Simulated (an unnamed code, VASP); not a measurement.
# Cross-check of CsI between VASP and the unnamed code, part 2 of 2

One calculation is typed for both programs; each brings its own data sets and cutoff. How far apart do they land?

VASP 6.6.1 and the unnamed code.

So far: Starting point; VASP: band structure, HSE06.

### 3. The unnamed code: band structure, HSE06

Level of this step: the unnamed code beside VASP: Kohn-Sham DFT, plane waves, HSE06 (unnamed code).

The unnamed code runs on its default PAW (the set named soft_2) files.

The same cell, functional, mesh and smearing now go to the unnamed code, which takes its cutoff from its data sets.

File input.yaml:

```yaml
crystal:
  lattice:
    - [4.5667, 0.0, 0.0]
    - [0.0, 4.5667, 0.0]
    - [0.0, 0.0, 4.5667]
  atoms:
    - { symbol: Cs, position: [0.0, 0.0, 0.0] }
    - { symbol: I, position: [0.5, 0.5, 0.5] }
hamiltonian:
  xc: { exchange: pbe, correlation: pbe, exx: { coeff: 0.25, omega: 0.2 } }
  pseudopotentials: { kind: paw }
kpoints:
  mp_grid: { grid: [3, 3, 3] }
  band_path:
    path:
      - [0.0, 0.0, 0.0]
      - [0.0, 0.27778, 0.0]
      - [0.0, 0.5, 0.0]
      - [0.33333, 0.5, 0.0]
      - [0.5, 0.5, 0.0]
      - [0.44444, 0.44444, 0.0]
      - [0.16667, 0.16667, 0.0]
      - [0.11111, 0.11111, 0.11111]
      - [0.38889, 0.38889, 0.38889]
      - [0.38889, 0.5, 0.38889]
      - [0.05556, 0.5, 0.05556]
      - [0.5, 0.5, 0.16667]
      - [0.5, 0.5, 0.5]
    npoints: 1
scf:
  occupations: { method: gaussian, width: 0.03 }
  n_extra_bands: 7
output:
  forces: true
  stress: true
  eigenvalues: true
```

Command:

```sh
dft run input.yaml --threads 4 --pin off --max-ram 9216MiB --backend cpu --events-out ev --progress --plain --runs-dir out
```

Numbers of over 12 decimals in the logs are rounded to 6 here.

The program printed:

```text
Warning: output.stress: scf.convergence.dr2_threshold = 1e-7 eV (the SCF's general default) is looser than the 2e-10 eV advised for a printed stress (1e-10 eV for each atom of the cell: 2). What an SCF threshold leaves in a stress goes as its square root, and in the free energy as the threshold itself, and one threshold admits the most on a small cell: [figures from the program's tests cut] Set scf.convergence.dr2_threshold to 2e-10 eV or tighter. The threshold is an SCF's pass mark: one that does not reach it within its budget of iterations ends unconverged, or closes short of it on a stop that the run arms, and scf.convergence.dr2_threshold's page says what that costs each kind of run
Warning: output.stress: scf.exx.energy_threshold = 1e-6 eV is looser than the 2e-8 eV advised for a stress under a hybrid functional (1e-8 eV for each atom of the cell: 2). Every SCF of the exchange loop can meet its threshold on dr2 while the loop round them stops early: no threshold on dr2 bounds what that leaves in the stress. Set scf.exx.energy_threshold to 2e-8 eV or tighter. The threshold is the loop's pass mark: a loop that does not reach it within its budget of cycles ends unconverged, and scf.exx.energy_threshold's page has the law
scf.n_extra_bands = 7 over 13 filled bands (N_el = 26.0): the run solves 20 bands
Engine: dft, aarch64-unknown-linux-gnu
Pseudopotentials: kind: paw
Pseudopotential: Cs, paw, valence charge 9, recommended cutoff 420 eV (normal), Cs.paw
Pseudopotential: I, paw, valence charge 17, recommended cutoff 420 eV (normal), I.paw
Functional definition: unnamed
  parameter a_1 = 0.25
  parameter omega_1 = 0.2/angstrom
  exchange = pbe_x + (-a_1)*pbe_x_sr(omega_1) + a_1*exact_x_sr(omega_1)
  correlation = pbe_c
Crystal: 2 atoms, lattice volume = 95.237 Å³
Basis set: ecut = 420 eV, 1863 PW (Γ), exchange–correlation on 64×64×64 points (8 copies of the dense FFT grid, shifted against one another)
Bands: 20, of which v1, the nominal top of the filled ones, is band 13 counted from 1 (12 counted from 0)
Symmetry: 48 space group operations
Space group: Pm-3m (ITA 221), of the structure as read, at distance tolerance 4.6e-5 Å
k-points: 4 of 27
Non-local potential: Cs, projectors of the file, l = 0: 3, l = 1: 2, l = 2: 2, l = 3: 2
Non-local potential: I, projectors of the file, l = 0: 2, l = 1: 2, l = 2: 2, l = 3: 2
PAW form: soft (Blöchl's): semilocal exchange-correlation on the pseudo side does not see the compensation charge
PAW frozen core: Cs, regenerated for the run's functional, and the local potential with it (the file was generated under x = pbe(κ = 0.804, μ = 0.219515), c = pbe(β = 0.066725))
PAW frozen core: I, regenerated for the run's functional, and the local potential with it (the file was generated under x = pbe(κ = 0.804, μ = 0.219515), c = pbe(β = 0.066725))
PAW one-centre angular grid: Cs, 194 points (default); XC on 96 Gauss nodes
PAW one-centre angular grid: I, 590 points (default); XC on 96 Gauss nodes
Initial density: superposition of atomic densities (neutral atoms: chi_scale 0, normalization atom), corrected by the library's trained network
Initial wavefunctions: pseudopotential atomic-orbital guess
Functional: x = pbe(κ = 0.804, μ = 0.219515), c = pbe(β = 0.066725), warm-up for x = pbe(κ = 0.804, μ = 0.219515) + 0.25 (exact − pbe) at short range (hse, ω = 0.2 Å⁻¹), c = pbe(β = 0.066725)
SCF iter   1: F=—  HF=-13186.719409 eV  |F-HF|=—  |Δ(HF+E_count)|=         —  Δρ=4.11e-4  dr2=1.47e-4  ethr=1.77e-3  ⟨swp⟩=2.0  Hψ=597  notcnv=0
preconditioner: auto → none  [insulator: Δε(μ)=3.986 eV  Ē_g=11.823 eV  σ=0.030 eV  W_gap=1.00  n_scr=18 (ndim 8)  ℏωp=14.2 eV  f_vac=0.025  D(μ)=0.00/eV (n_scr^D=0)]
SCF iter   2: F=-13186.719910 eV  HF=-13186.719775 eV  |F-HF|=1.35e-4  |Δ(HF+E_count)|=   3.66e-4  Δρ=1.79e-4  dr2=1.51e-5  ethr=5.67e-7  ⟨swp⟩=5.2  Hψ=273  notcnv=0
SCF 1 stopped early in 2 iterations: F = -13186.719910 eV  dr2 = 1.51e-5
  greatest PAW one-centre occupation: 0.999 electrons in one spin orbital (limit 2), on the I atom at site 1 (counted from 0), in its partial waves of l = 2
Initial density: handed on by an earlier stage of this run
Initial wavefunctions: those handed on with the density
Functional: x = pbe(κ = 0.804, μ = 0.219515) + 0.25 (exact − pbe) at short range (hse, ω = 0.2 Å⁻¹), c = pbe(β = 0.066725)
Exchange kernel: α = 0.2500, screened, ω = 0.2000 Å⁻¹, Wigner–Seitz truncation, v(0) = 1085.4746 eV·Å³, q-mesh 3×3×3, nearest image of the exchange supercell L = 13.70 Å, pair-density grid 20×20×20, without the augmentation charges, whose exchange is taken in its separable form by FFT convolution over the k-point mesh (sized by the pseudopotential files, 30×30×30 at the most), smooth part of the exact exchange by density-matrix convolution
Frozen-core exchange: fock
SCF iter   1: F=—  HF=-13196.543326 eV  |F-HF|=—  |Δ(HF+E_count)|=         —  Δρ=1.39e-3  dr2=2.79e-3  ethr=5.80e-7  ⟨swp⟩=9.8  Hψ=458  notcnv=0
preconditioner: auto → none  [insulator: Δε(μ)=5.012 eV  Ē_g=13.292 eV  σ=0.030 eV  W_gap=1.00  n_scr=18 (ndim 8)  ℏωp=14.2 eV  f_vac=0.023  D(μ)=0.00/eV (n_scr^D=0)]
SCF iter   2: F=—  HF=-13196.542723 eV  |F-HF|=—  |Δ(HF+E_count)|=   6.03e-4  Δρ=6.22e-4  dr2=4.55e-4  ethr=5.80e-7  ⟨swp⟩=4.0  Hψ=217  notcnv=0
SCF iter   3: F=—  HF=-13196.544818 eV  |F-HF|=—  |Δ(HF+E_count)|=   2.10e-3  Δρ=2.96e-4  dr2=7.11e-5  ethr=5.80e-7  ⟨swp⟩=4.0  Hψ=207  notcnv=0
iter 4 solved again at ethr=1.87e-8 eV; its pass at ethr=2.53e-7 eV (dr2=4.85e-6 eV) is discarded
SCF iter   4: F=—  HF=-13196.544832 eV  |F-HF|=—  |Δ(HF+E_count)|=   1.36e-5  Δρ=9.65e-5  dr2=6.35e-6  ethr=1.87e-8  ⟨swp⟩=3.2  Hψ=290  notcnv=0
SCF iter   5: F=-13196.544851 eV  HF=-13196.544851 eV  |F-HF|=2.86e-7  |Δ(HF+E_count)|=   1.93e-5  Δρ=2.21e-5  dr2=3.01e-7  ethr=1.85e-8  ⟨swp⟩=4.0  Hψ=167  notcnv=0
SCF 2 stopped early in 5 iterations: F = -13196.544851 eV  dr2 = 3.01e-7
hybrid outer 1: dexx = +2.282e-3 eV, tail = 6.65e-6 eV
Exchange kernel: α = 0.2500, screened, ω = 0.2000 Å⁻¹, Wigner–Seitz truncation, v(0) = 1085.4746 eV·Å³, q-mesh 3×3×3, nearest image of the exchange supercell L = 13.70 Å, pair-density grid 20×20×20, without the augmentation charges, whose exchange is taken in its separable form by FFT convolution over the k-point mesh (sized by the pseudopotential files, 30×30×30 at the most), smooth part of the exact exchange by density-matrix convolution
Frozen-core exchange: fock
SCF iter   1: F=—  HF=-13196.544869 eV  |F-HF|=—  |Δ(HF+E_count)|=         —  Δρ=1.89e-5  dr2=4.20e-7  ethr=1.28e-7  ⟨swp⟩=5.2  Hψ=226  notcnv=0
preconditioner: auto → none  [insulator: Δε(μ)=5.005 eV  Ē_g=13.291 eV  σ=0.030 eV  W_gap=1.00  n_scr=18 (ndim 8)  ℏωp=14.2 eV  f_vac=0.027  D(μ)=0.00/eV (n_scr^D=0)]
SCF iter   2: F=—  HF=-13196.544869 eV  |F-HF|=—  |Δ(HF+E_count)|=   9.71e-8  Δρ=8.03e-6  dr2=3.49e-8  ethr=1.45e-9  ⟨swp⟩=3.8  Hψ=171  notcnv=0
SCF iter   3: F=-13196.544869 eV  HF=-13196.544869 eV  |F-HF|=3.32e-9  |Δ(HF+E_count)|=   5.76e-8  Δρ=1.88e-6  dr2=1.97e-9  ethr=1.07e-10  ⟨swp⟩=4.5  Hψ=206  notcnv=0  defer=1
SCF 3 converged in 3 iterations: F = -13196.544869 eV  dr2 = 1.97e-9
  Residual-converged pass: ⟨swp⟩=3.0  Hψ=167  notcnv=0  max |occ|·‖R‖ = 2.4e-6 eV (tolerance 2.4e-6 eV)  dr2=1.92e-9  dr2_onsite=2.00e-9  max |Δocc| = 0.0e0
hybrid outer 2: dexx = +9.159e-8 eV, tail = 1.07e-8 eV, Δε = 2.56e-3 eV (about 1.19e-4 eV left of the loop's levels)
NSCF: frozen V_eff on 13 k-points
hybrid SCF converged: 2 outer / 8 inner (+2 warm-up), last move |dexx| = 9.16e-8 eV, tail = 1.07e-8 eV
Stability not checked: this state was not tested for a lower state beside it, because the functional holds exact exchange (a hybrid, or Hartree-Fock), whose exchange loop this test does not read (fock_operator; see scf.lower_state_search)
Free energy (F): -13196.544869 eV
Frozen-core exchange: fock
Harris-Foulkes:  -13196.544869 eV  (|F-HF|=3.32e-9)
Internal energy: -13196.544869 eV  (E = F + TS)
E sigma→0 (E₀):  -13196.544869 eV
Fermi energy:    5.700799 eV
--- Per-component energies (eV) ---
  E_band       = -482.815202
  E_kinetic    = 331.645669
  E_local      = -2447.609323  (includes V_loc(G=0)·N_el)
  E_nonlocal   = -60.304960
  E_hartree    = 1218.767215
  E_xc         = -243.404571
  E_vxc        = -205.264293  (∫ρ·V_xc dr)
  E_exx        = -66.854026  (= α·E_x^exact, valence–valence)
  E_paw        = -9886.279555  (= ΣΔE_a)
  E_vpaw       = -405.110608  (= ΣTr[D̂ρ^β])
  E_aug_tail   = 0.000006  (compensation charges beyond the density's cutoff)
  E_ewald      = -2041.990108
  E_core_change = -0.515214  (= ΣΔE_core)
  E_smearing   = -0.000000  (= −TS)
  E_closure    = -0.000001  (closes the sum)
  Σ components = -13196.544869   (vs F -13196.544869, Δ=0.00e0)
--- Forces (eV/Å), atoms counted from 1 ---
  atom   1  Cs    -0.00000000    -0.00000000     0.00000000
  atom   2  I      0.00000000    -0.00000000     0.00000000
  max |Σ_I F_I| component: 3.42e-30 eV/Å
--- Stress (GPa, compression-positive) ---
        0.621051       0.000000       0.000000
        0.000000       0.621051       0.000000
       -0.000000       0.000000       0.621051
  P = ⅓ Tr σ = 0.6211 GPa (6.211 kbar)
--- Band table (eV) ---
  k-point 0: bands = [... 9 lower, -4.2483, 3.1983, 3.1983, 3.1983, 8.2031, 8.4578, 8.4578, 12.2840, ... 3 higher]
  k-point 1: bands = [... 9 lower, -4.1950, 1.9666, 3.0860, 3.0860, 9.1232, 9.9702, 10.4748, 11.8560, ... 3 higher]
  k-point 2: bands = [... 9 lower, -4.1589, 2.2314, 2.5245, 3.1909, 9.1065, 9.6773, 10.8075, 11.4752, ... 3 higher]
  k-point 3: bands = [... 9 lower, -4.4472, 2.2429, 2.2429, 2.4300, 10.0476, 10.7474, 10.7474, 11.5706, ... 3 higher]
```

Elapsed: 22 s, on 4 threads of Arm Neoverse V1, shared host; peak memory 0.79 GiB; 81 s of CPU time.

In the SCF lines HF is the Harris–Foulkes energy and dr2 the Hartree energy of the density residual, in eV; the loop may stop once dr2 is under the threshold and the program's other checks hold. Hψ counts applications of the Hamiltonian.

### 4. Side by side

Known differences besides the PAW data sets themselves: exact exchange at q = 0 is treated differently, which shows on coarse meshes; VASP keeps PBE cores, the unnamed code makes them for the functional; the data sets hold 26 valence electrons in the unnamed code (default PAW (the set named soft_2) files) and 16 in VASP; the cutoff is 420 eV in the unnamed code and 350 eV in VASP; VASP takes a coarser grid for exact exchange (PRECFOCK = Fast). Total energies have different zeros and are not compared.

Compared:

```
                     quantity  unnamed  VASP  difference
gap over the path points (eV)   4.912  4.891      +0.021
```

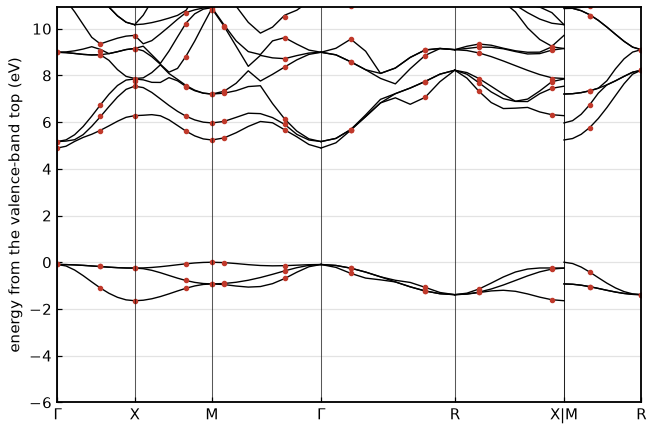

Bands from VASP (lines) and levels from the unnamed code (dots). Dots without a line are higher empty bands that the VASP plot leaves out.

Levels at points of the path, from each program's valence-band top (eV; 4 filled, then empty):

```
k (reciprocal lattice)                                 unnamed                                    VASP
     0.000 0.000 0.000  -7.54 -0.09 -0.09 -0.09 4.91 5.17 5.17  -7.55 -0.10 -0.10 -0.10 4.89 5.17 5.17
     0.000 0.278 0.000  -7.50 -1.10 -0.18 -0.18 5.64 6.25 6.73  -7.51 -1.10 -0.19 -0.19 5.65 6.23 6.73
     0.000 0.500 0.000  -7.47 -1.64 -0.24 -0.24 6.27 7.56 7.77  -7.48 -1.65 -0.25 -0.25 6.28 7.54 7.85
     0.333 0.500 0.000  -7.44 -1.11 -0.78 -0.07 5.61 6.26 7.52  -7.45 -1.11 -0.78 -0.07 5.61 6.25 7.52
     0.500 0.500 0.000   -7.43 -0.92 -0.92 0.00 5.24 5.97 7.20   -7.44 -0.93 -0.93 0.00 5.24 5.97 7.20
     0.444 0.444 0.000  -7.43 -0.95 -0.91 -0.01 5.32 6.04 7.24  -7.44 -0.96 -0.91 -0.02 5.32 6.03 7.24
     0.167 0.167 0.000  -7.51 -0.69 -0.37 -0.14 5.67 5.92 6.13  -7.52 -0.70 -0.37 -0.15 5.67 5.90 6.13
     0.111 0.111 0.111  -7.49 -0.47 -0.25 -0.25 5.67 5.68 5.68  -7.50 -0.48 -0.25 -0.25 5.66 5.68 5.68
     0.389 0.389 0.389  -7.78 -1.23 -1.23 -1.07 7.06 7.74 7.74  -7.79 -1.23 -1.23 -1.07 7.06 7.74 7.74
     0.389 0.500 0.389  -7.76 -1.29 -1.27 -1.14 7.31 7.68 7.86  -7.77 -1.30 -1.28 -1.15 7.32 7.68 7.86
```

Among the levels compared (up to four filled and three empty ones at each point), filled levels agree within 12 meV and empty ones within 80 meV.

### 5. Summary of results

* difference in gap over the path points (band structure, HSE06): 0.021 eV

**Reading.** The difference in gap over the path points is 0.021 eV (band structure, HSE06), within the 0.08 eV picked in this series as the mark of a large difference. How closely two codes agree says nothing of how well the functional describes the real material.

[Lines on the potential files, build, host, timing and source positions are cut from VASP's logs without a mark.]

[Logs are printed without paths, hosts, clocks, repeated set-up lines and the standing remarks that a program may print on its own settings, such as how far it seeks lower states.]

[Hosts, paths, dates, database ids (printed as entryN), source tags and the programs' standing remarks are cut or masked in the printed files.]
